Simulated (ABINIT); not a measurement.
**Phonon calculation, with input and output: MnBr2 (part 1 of 4)**

- system: MnBr2 (3 atoms in the cell)
- method: Kohn-Sham DFT of a periodic cell, PBE with D2, DFT+U, unnamed-code PAW PBE default generated set, frozen core, spin-polarised (ABINIT 10.8.3)

The structure derives from an entry of the Crystallography Open Database. The geometry was changed: volume scaled by 0.96.

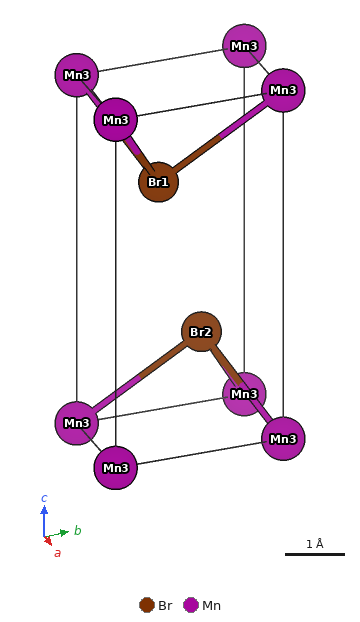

The structure (ball-and-stick view of the cell of the calculation, seen slightly off an axis; atoms are numbered from 1 in the order of the input). Near neighbours in the crystal (not all of them lie inside the picture): Br has 3 Mn at 2.66 Å; Mn has 6 Br at 2.66 Å.

Input:
```
ndtset 2

pp_dirpath "./"
pseudos "Br.GGA_PBE-dft.xml, Mn.GGA_PBE-dft.xml"

acell 3.7683720496 3.7683720496 6.106341096 Angstrom
rprim
     1.0000000000     0.0000000000     0.0000000000
    -0.5000000000     0.8660254038     0.0000000000
     0.0000000000     0.0000000000     1.0000000000
ntypat 2
znucl 35 25
natom 3
typat 1 1 2
chkprim 0
chksymtnons 0
tolsym 1.0e-6
xred
            2/3            1/3            3/4
            1/3            2/3            1/4
            0.0            0.0            0.0

ecut 14.0
pawecutdg 28.0
pawxcdev 0

ngkpt 6 6 4
nshiftk 1
shiftk 0.0 0.0 0.0

ixc 11
vdw_xc 5

nband 24
occopt 3
tsmear 0.05 eV

nsppol 2
spinat
     0.0000000000     0.0000000000     0.0000000000
     0.0000000000     0.0000000000     0.0000000000
     0.0000000000     0.0000000000     4.0000000000

usepawu 2
lpawu -1 2
upawu 0.0 4.0 eV
jpawu 0.0 0.9 eV
dmatpuopt 2

nstep 80
diemac 12.0
nline 2

prteig 0
prtebands 0
prtwf 0
prtden 0
prtpot 0

kptopt1 1
tolvrs1 1.0e-11
prtwf1 1
tolwfr1 1.0e-14
nbdbuf1 4
nline1 6

rfphon2 1
rfatpol2 1 3
rfdir2 1 1 1
getwfk2 1
kptopt2 2
nqpt2 1
qpt2 0.0 0.0 0.0
tolvrs2 1.0e-5
```

File mrgddb.in:
```
merged_DDB
MnBr2
2
runo_DS1_DDB
runo_DS2_DDB
```

File anaddb.abi:
```
ddb_filepath "merged_DDB"
output_file "anaddb.abo"
outdata_prefix "ana"
asr 1
chneut 0
dipdip 0
dieflag 0
enunit 0
eivec 1
nph1l 1
qph1l 0.0 0.0 0.0 1.0
```

Machine: 1 thread of Arm Neoverse V2, 24 GiB of memory available, shared host.

Launch command:
```bash
abinit run.abi > log 2>&1
mrgddb < mrgddb.in > mrgddb.log 2>&1
anaddb anaddb.abi > anaddb.log 2>&1
```

The program's output:
```
.Version 10.8.3 of ABINIT
 DATASET    1 : space group P-3 m 1 (#164); Bravais hP (primitive hexag.)
================================================================================
 Values of the parameters that define the memory need for DATASET  1.
     intxc =       0    ionmov =       0      iscf =      17    lmnmax =      31
     lnmax =       9     mgfft =      40  mpssoang =       4    mqgrid =    3001
     natom =       3  nloc_mem =       2    nspden =       2   nspinor =       1
    nsppol =       2      nsym =      12    n1xccc =       1    ntypat =       2
    occopt =       3   xclevel =       2
       mpw =        1290          nfft =       23040          nkpt =          24
 PAW method is used; the additional fine FFT grid is defined by:
   mgfftf=        60    nfftf =     77760
================================================================================
================================================================================

 DATASET    2 : space group P-3 m 1 (#164); Bravais hP (primitive hexag.)
================================================================================
 Values of the parameters that define the memory need for DATASET  2 (RF).
     intxc =       0      iscf =       7    lmnmax =      31     lnmax =       9
     mgfft =      40  mpssoang =       4    mqgrid =    3001     natom =       3
  nloc_mem =       2    nspden =       2   nspinor =       1    nsppol =       2
      nsym =      12    n1xccc =       1    ntypat =       2    occopt =       3
   xclevel =       2
      nfft =       23040          nkpt =          76
================================================================================
================================================================================

--------------------------------------------------------------------------------
------------- Echo of variables that govern the present computation ------------
--------------------------------------------------------------------------------
 -outvars: echo values of preprocessed input variables --------
            acell      7.1211911143E+00  7.1211911143E+00  1.1539312303E+01 Bohr
              amu      7.99040000E+01  5.49380500E+01
          chkprim           0
      chksymtnons           0
           diemac      1.20000000E+01
             ecut      1.40000000E+01 Hartree
           getwfk1          0
           getwfk2          1
             iscf1         17
             iscf2          7
                       outvar_i_n : Printing only first  50 k-points.
              ixc          11
           jdtset        1    2
            jpawu      0.00000000E+00  3.30743900E-02 Hartree
                       outvar_i_n : Printing only first  50 k-points.
           kptopt1          1
           kptopt2          2
         kptrlatt        6    0    0      0    6    0      0    0    4
          kptrlen      4.27271467E+01
            lpawu          -1       2
            natom           3
            nband1         24
            nband2         24
           nbdbuf1          4
           nbdbuf2          2
           ndtset           2
            ngfft          24      24      40
          ngfftdg          36      36      60
             nkpt1         24
             nkpt2         76
            nline1          6
            nline2          2
             nqpt1          0
             nqpt2          1
           nspden           2
           nsppol           2
            nstep          80
             nsym          12
           ntypat           2
                       prtocc : prtvol=0, do not print more k-points.
                       1.000000  1.000000  1.000000  1.000000  1.000000  1.000000
                       1.000000  1.000000  1.000000  1.000000  1.000000  1.000000
                       1.000000  1.000000  1.000000  0.000000  0.000000  0.000000
                       0.000000  0.000000  0.000000  0.000000  0.000000  0.000000
                       1.000000  1.000000  1.000000  1.000000  1.000000  1.000000
                       1.000000  1.000000  1.000000  1.000000  1.000000  1.000000
                       1.000000  1.000000  1.000000  0.000000  0.000000  0.000000
                       0.000000  0.000000  0.000000  0.000000  0.000000  0.000000
                       1.000000  1.000000  1.000000  1.000000  1.000000  1.000000
                       1.000000  1.000000  1.000000  1.000000  1.000000  1.000000
                       1.000000  1.000000  1.000000  0.000000  0.000000  0.000000
                       0.000000  0.000000  0.000000  0.000000  0.000000  0.000000
                       1.000000  1.000000  1.000000  1.000000  1.000000  1.000000
                       1.000000  1.000000  1.000000  1.000000  1.000000  1.000000
                       1.000000  1.000000  1.000000  0.000000  0.000000  0.000000
                       0.000000  0.000000  0.000000  0.000000  0.000000  0.000000
                       1.000000  1.000000  1.000000  1.000000  1.000000  1.000000
                       1.000000  1.000000  1.000000  1.000000  1.000000  1.000000
                       1.000000  1.000000  1.000000  0.000000  0.000000  0.000000
                       0.000000  0.000000  0.000000  0.000000  0.000000  0.000000
                       1.000000  1.000000  1.000000  1.000000  1.000000  1.000000
                       1.000000  1.000000  1.000000  1.000000  1.000000  1.000000
                       1.000000  1.000000  1.000000  0.000000  0.000000  0.000000
                       0.000000  0.000000  0.000000  0.000000  0.000000  0.000000
                       1.000000  1.000000  1.000000  1.000000  1.000000  1.000000
                       1.000000  1.000000  1.000000  1.000000  1.000000  1.000000
                       1.000000  1.000000  1.000000  0.000000  0.000000  0.000000
                       0.000000  0.000000  0.000000  0.000000  0.000000  0.000000
                       1.000000  1.000000  1.000000  1.000000  1.000000  1.000000
                       1.000000  1.000000  1.000000  1.000000  1.000000  1.000000
                       1.000000  1.000000  1.000000  0.000000  0.000000  0.000000
                       0.000000  0.000000  0.000000  0.000000  0.000000  0.000000
                       1.000000  1.000000  1.000000  1.000000  1.000000  1.000000
                       1.000000  1.000000  1.000000  1.000000  1.000000  1.000000
                       1.000000  1.000000  1.000000  0.000000  0.000000  0.000000
                       0.000000  0.000000  0.000000  0.000000  0.000000  0.000000
                       1.000000  1.000000  1.000000  1.000000  1.000000  1.000000
                       1.000000  1.000000  1.000000  1.000000  1.000000  1.000000
                       1.000000  1.000000  1.000000  0.000000  0.000000  0.000000
                       0.000000  0.000000  0.000000  0.000000  0.000000  0.000000
                       1.000000  1.000000  1.000000  1.000000  1.000000  1.000000
                       1.000000  1.000000  1.000000  1.000000  1.000000  1.000000
                       1.000000  1.000000  1.000000  0.000000  0.000000  0.000000
                       0.000000  0.000000  0.000000  0.000000  0.000000  0.000000
                       1.000000  1.000000  1.000000  1.000000  1.000000  1.000000
                       1.000000  1.000000  1.000000  1.000000  1.000000  1.000000
                       1.000000  1.000000  1.000000  0.000000  0.000000  0.000000
                       0.000000  0.000000  0.000000  0.000000  0.000000  0.000000
                       1.000000  1.000000  1.000000  1.000000  1.000000  1.000000
                       1.000000  1.000000  1.000000  1.000000  1.000000  1.000000
                       1.000000  1.000000  1.000000  0.000000  0.000000  0.000000
                       0.000000  0.000000  0.000000  0.000000  0.000000  0.000000
                       1.000000  1.000000  1.000000  1.000000  1.000000  1.000000
                       1.000000  1.000000  1.000000  1.000000  1.000000  1.000000
                       1.000000  1.000000  1.000000  0.000000  0.000000  0.000000
                       0.000000  0.000000  0.000000  0.000000  0.000000  0.000000
                       1.000000  1.000000  1.000000  1.000000  1.000000  1.000000
                       1.000000  1.000000  1.000000  1.000000  1.000000  1.000000
                       1.000000  1.000000  1.000000  0.000000  0.000000  0.000000
                       0.000000  0.000000  0.000000  0.000000  0.000000  0.000000
                       1.000000  1.000000  1.000000  1.000000  1.000000  1.000000
                       1.000000  1.000000  1.000000  1.000000  1.000000  1.000000
                       1.000000  1.000000  1.000000  0.000000  0.000000  0.000000
                       0.000000  0.000000  0.000000  0.000000  0.000000  0.000000
                       1.000000  1.000000  1.000000  1.000000  1.000000  1.000000
                       1.000000  1.000000  1.000000  1.000000  1.000000  1.000000
                       1.000000  1.000000  1.000000  0.000000  0.000000  0.000000
                       0.000000  0.000000  0.000000  0.000000  0.000000  0.000000
                       1.000000  1.000000  1.000000  1.000000  1.000000  1.000000
                       1.000000  1.000000  1.000000  1.000000  1.000000  1.000000
                       1.000000  1.000000  1.000000  0.000000  0.000000  0.000000
                       0.000000  0.000000  0.000000  0.000000  0.000000  0.000000
                       1.000000  1.000000  1.000000  1.000000  1.000000  1.000000
                       1.000000  1.000000  1.000000  1.000000  1.000000  1.000000
                       1.000000  1.000000  1.000000  0.000000  0.000000  0.000000
                       0.000000  0.000000  0.000000  0.000000  0.000000  0.000000
                       1.000000  1.000000  1.000000  1.000000  1.000000  1.000000
                       1.000000  1.000000  1.000000  1.000000  1.000000  1.000000
                       1.000000  1.000000  1.000000  0.000000  0.000000  0.000000
                       0.000000  0.000000  0.000000  0.000000  0.000000  0.000000
                       1.000000  1.000000  1.000000  1.000000  1.000000  1.000000
                       1.000000  1.000000  1.000000  1.000000  1.000000  1.000000
                       1.000000  1.000000  1.000000  0.000000  0.000000  0.000000
                       0.000000  0.000000  0.000000  0.000000  0.000000  0.000000
                       1.000000  1.000000  1.000000  1.000000  1.000000  1.000000
                       1.000000  1.000000  1.000000  1.000000  1.000000  1.000000
                       1.000000  1.000000  1.000000  0.000000  0.000000  0.000000
                       0.000000  0.000000  0.000000  0.000000  0.000000  0.000000
                       1.000000  1.000000  1.000000  1.000000  1.000000  1.000000
                       1.000000  1.000000  1.000000  1.000000  1.000000  1.000000
                       1.000000  1.000000  1.000000  0.000000  0.000000  0.000000
                       0.000000  0.000000  0.000000  0.000000  0.000000  0.000000
                       1.000000  1.000000  1.000000  1.000000  1.000000  1.000000
                       1.000000  1.000000  1.000000  1.000000  1.000000  1.000000
                       1.000000  1.000000  1.000000  0.000000  0.000000  0.000000
                       0.000000  0.000000  0.000000  0.000000  0.000000  0.000000
                       1.000000  1.000000  1.000000  1.000000  1.000000  1.000000
                       1.000000  1.000000  1.000000  1.000000  1.000000  1.000000
                       1.000000  1.000000  1.000000  0.000000  0.000000  0.000000
                       0.000000  0.000000  0.000000  0.000000  0.000000  0.000000
                       1.000000  1.000000  1.000000  1.000000  1.000000  1.000000
                       1.000000  1.000000  1.000000  1.000000  1.000000  1.000000
                       1.000000  1.000000  1.000000  0.000000  0.000000  0.000000
                       0.000000  0.000000  0.000000  0.000000  0.000000  0.000000
                       1.000000  1.000000  1.000000  1.000000  1.000000  1.000000
                       1.000000  1.000000  1.000000  1.000000  1.000000  1.000000
                       1.000000  1.000000  0.000000  0.000000  0.000000  0.000000
                       0.000000  0.000000  0.000000  0.000000  0.000000  0.000000
                       1.000000  1.000000  1.000000  1.000000  1.000000  1.000000
                       1.000000  1.000000  1.000000  1.000000  1.000000  1.000000
                       1.000000  1.000000  0.000000  0.000000  0.000000  0.000000
                       0.000000  0.000000  0.000000  0.000000  0.000000  0.000000
                       1.000000  1.000000  1.000000  1.000000  1.000000  1.000000
                       1.000000  1.000000  1.000000  1.000000  1.000000  1.000000
                       1.000000  1.000000  0.000000  0.000000  0.000000  0.000000
                       0.000000  0.000000  0.000000  0.000000  0.000000  0.000000
                       1.000000  1.000000  1.000000  1.000000  1.000000  1.000000
                       1.000000  1.000000  1.000000  1.000000  1.000000  1.000000
                       1.000000  1.000000  0.000000  0.000000  0.000000  0.000000
                       0.000000  0.000000  0.000000  0.000000  0.000000  0.000000
                       1.000000  1.000000  1.000000  1.000000  1.000000  1.000000
                       1.000000  1.000000  1.000000  1.000000  1.000000  1.000000
                       1.000000  1.000000  0.000000  0.000000  0.000000  0.000000
                       0.000000  0.000000  0.000000  0.000000  0.000000  0.000000
                       1.000000  1.000000  1.000000  1.000000  1.000000  1.000000
                       1.000000  1.000000  1.000000  1.000000  1.000000  1.000000
                       1.000000  1.000000  0.000000  0.000000  0.000000  0.000000
                       0.000000  0.000000  0.000000  0.000000  0.000000  0.000000
                       1.000000  1.000000  1.000000  1.000000  1.000000  1.000000
                       1.000000  1.000000  1.000000  1.000000  1.000000  1.000000
                       1.000000  1.000000  0.000000  0.000000  0.000000  0.000000
                       0.000000  0.000000  0.000000  0.000000  0.000000  0.000000
                       1.000000  1.000000  1.000000  1.000000  1.000000  1.000000
                       1.000000  1.000000  1.000000  1.000000  1.000000  1.000000
                       1.000000  1.000000  0.000000  0.000000  0.000000  0.000000
                       0.000000  0.000000  0.000000  0.000000  0.000000  0.000000
                       1.000000  1.000000  1.000000  1.000000  1.000000  1.000000
                       1.000000  1.000000  1.000000  1.000000  1.000000  1.000000
                       1.000000  1.000000  0.000000  0.000000  0.000000  0.000000
                       0.000000  0.000000  0.000000  0.000000  0.000000  0.000000
                       1.000000  1.000000  1.000000  1.000000  1.000000  1.000000
                       1.000000  1.000000  1.000000  1.000000  1.000000  1.000000
                       1.000000  1.000000  0.000000  0.000000  0.000000  0.000000
                       0.000000  0.000000  0.000000  0.000000  0.000000  0.000000
                       1.000000  1.000000  1.000000  1.000000  1.000000  1.000000
                       1.000000  1.000000  1.000000  1.000000  1.000000  1.000000
                       1.000000  1.000000  0.000000  0.000000  0.000000  0.000000
                       0.000000  0.000000  0.000000  0.000000  0.000000  0.000000
                       1.000000  1.000000  1.000000  1.000000  1.000000  1.000000
                       1.000000  1.000000  1.000000  1.000000  1.000000  1.000000
                       1.000000  1.000000  0.000000  0.000000  0.000000  0.000000
                       0.000000  0.000000  0.000000  0.000000  0.000000  0.000000
                       1.000000  1.000000  1.000000  1.000000  1.000000  1.000000
                       1.000000  1.000000  1.000000  1.000000  1.000000  1.000000
                       1.000000  1.000000  0.000000  0.000000  0.000000  0.000000
                       0.000000  0.000000  0.000000  0.000000  0.000000  0.000000
                       1.000000  1.000000  1.000000  1.000000  1.000000  1.000000
                       1.000000  1.000000  1.000000  1.000000  1.000000  1.000000
                       1.000000  1.000000  0.000000  0.000000  0.000000  0.000000
                       0.000000  0.000000  0.000000  0.000000  0.000000  0.000000
                       1.000000  1.000000  1.000000  1.000000  1.000000  1.000000
                       1.000000  1.000000  1.000000  1.000000  1.000000  1.000000
                       1.000000  1.000000  0.000000  0.000000  0.000000  0.000000
                       0.000000  0.000000  0.000000  0.000000  0.000000  0.000000
                       1.000000  1.000000  1.000000  1.000000  1.000000  1.000000
                       1.000000  1.000000  1.000000  1.000000  1.000000  1.000000
                       1.000000  1.000000  0.000000  0.000000  0.000000  0.000000
                       0.000000  0.000000  0.000000  0.000000  0.000000  0.000000
                       1.000000  1.000000  1.000000  1.000000  1.000000  1.000000
                       1.000000  1.000000  1.000000  1.000000  1.000000  1.000000
                       1.000000  1.000000  0.000000  0.000000  0.000000  0.000000
                       0.000000  0.000000  0.000000  0.000000  0.000000  0.000000
                       1.000000  1.000000  1.000000  1.000000  1.000000  1.000000
                       1.000000  1.000000  1.000000  1.000000  1.000000  1.000000
                       1.000000  1.000000  0.000000  0.000000  0.000000  0.000000
                       0.000000  0.000000  0.000000  0.000000  0.000000  0.000000
```

The PBE+D2+U phonon run behind this took 22 min (wall time) on one thread of Arm Neoverse V2. The machine was shared with other jobs.
